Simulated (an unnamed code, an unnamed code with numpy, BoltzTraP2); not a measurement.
## PbSe: Seebeck coefficient, 300 K against p-type doping, fitted and tested on a withheld row

System: PbSe, 2 Pb and 2 Se in the cell, space group Cmcm. Cell as run: a = 6.193, b = 6.193, c = 4.368 Å, angles 90.0, 90.0, 140.4°, 4 atoms. From the study “Carriers in PbSe”.

Method: DFT LDA, scalar-relativistic, plane waves, PAW (unnamed code). Settings shared by all rows: cutoff 420 eV. Semilocal functionals usually give gaps that are too small, and light masses that are too light along with them. Spin–orbit coupling is left out, which can shift and split bands of the heavier elements.

Boltzmann transport in rigid bands with a constant relaxation time, without phonon drag. Mean of the diagonal.

The table, with one value held back:

| p-type doping (cm⁻³) | Seebeck coefficient, 300 K (μV/K) |
| --- | --- |
| 1.000e17 | 663.9 |
| 1.000e18 | 466.3 |
| 3.000e18 | ? |
| 1.000e19 | 274.6 |
| 1.000e20 | 111.4 |
| 3.000e20 | 63.1 |
| 1.000e21 | 56.0 |

Q: Choose a law, fit it, and give the withheld Seebeck coefficient, 300 K (p-type doping = 3.000e18 cm⁻³).

**Law.** For a non-degenerate semiconductor the Seebeck coefficient moves by (k/e) ln 10 = 198 μV/K for each decade of carriers, a straight line in log10 n. Only rows with |S| over 200 μV/K (a picked bound, near the onset of degeneracy) and past any maximum of |S| are used. In symbols, S = c0 + c1 log10 n, with Seebeck coefficient, 300 K in μV/K.

**Fit.** Least squares on 3 rows: the means are 18 for log10 n and 468.267 for the value; the sums about the means are Sxx = 2 and Sxy = -389.3. So c1 = Sxy/Sxx = -194.65 and c0 = 468.267 − c1 × 18 = 3971.97.

| p-type doping (cm⁻³) | log10 n | computed | fit | computed − fit |
| --- | --- | --- | --- | --- |
| 1.000e17 | 17 | 663.9 | 662.92 | 0.98 |
| 1.000e18 | 18 | 466.3 | 468.27 | -1.97 |
| 1.000e19 | 19 | 274.6 | 273.62 | 0.98 |

The slope is -195 μV/K a decade, 98 % of the non-degenerate 198.

**Prediction.** At p-type doping = 3.000e18 cm⁻³, log10 n = 18.477, so the law predicts 375.42 μV/K. The computed value is 373.3 μV/K, 2.12 below the prediction (0.6 % of it). The row lies between fitted rows, so this is an interpolation.

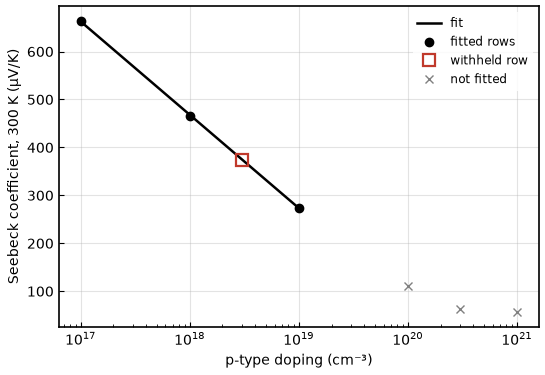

The rows, the fitted law and the withheld row.

Measured cost of this study's runs, whether or not they are used above (unnamed code, LDA, PbSe, 4 atoms, cutoff 420 eV), all on 2 threads of AMD EPYC 9R45 (Zen 5), shared host:

| run | k-mesh | dense mesh | runs | wall time |
| --- | --- | --- | --- | --- |
| SCF | 4×4×4 | – | 1 | 0.8 s |
| cell relaxation | 8×8×6 | – | 3 | 5.5 to 21 s each |
| SCF | 8×8×6 | – | 1 | 5.1 s |
| SCF, dense-mesh levels and bands, from a saved state | 8×8×6 | 14×14×12 | 1 | 11 s |
| SCF and states at listed k-points, from a saved state | 8×8×6 | – | 3 | 4.5 to 7.7 s each |

[Hosts, paths, dates, database ids (printed as entryN), source tags and the programs' standing remarks are cut or masked in the printed files.]
